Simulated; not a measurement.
# Thermal expansion of NaF

Villiaumite (NaF, space group Fm3̄m, No. 225), a = 4.503 Å. Computed with LDA phonons from the program in the quasi-harmonic approximation.

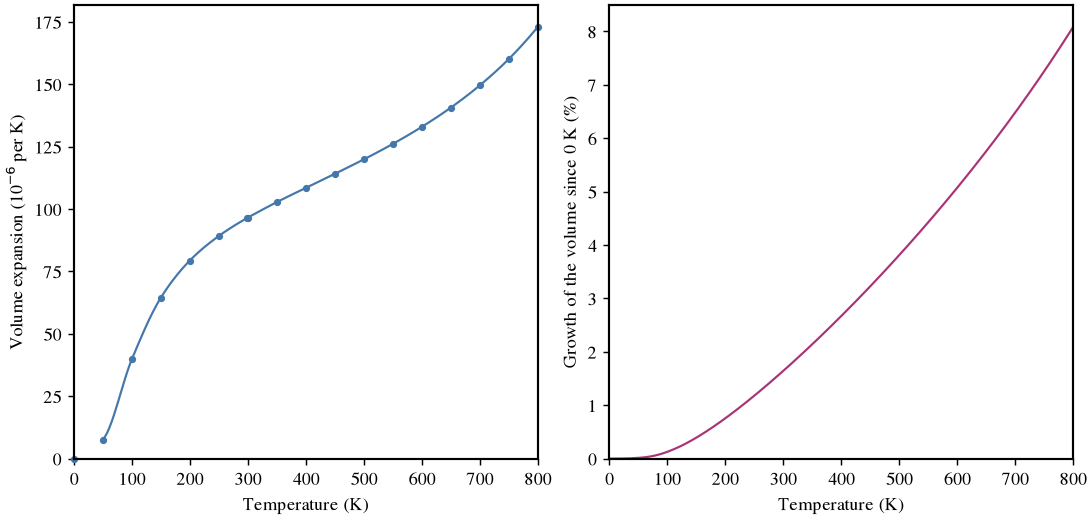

At 300 K the volume grows by 96.6 × 10⁻⁶ per kelvin, which is 32.2 × 10⁻⁶ for a length. From 0 to 800 K the volume grows by 8.08 % in all. The quasi-harmonic approximation behind this lets the phonons depend on the volume and on nothing else, which fails near melting.

The run (DFPT phonons and thermal expansion, LDA, NaF, 2 atoms, k-mesh 12×12×12, cutoff 487.2 eV, q-mesh 4×4×4) took 11 min on 4 threads of Arm Neoverse V2, shared host.
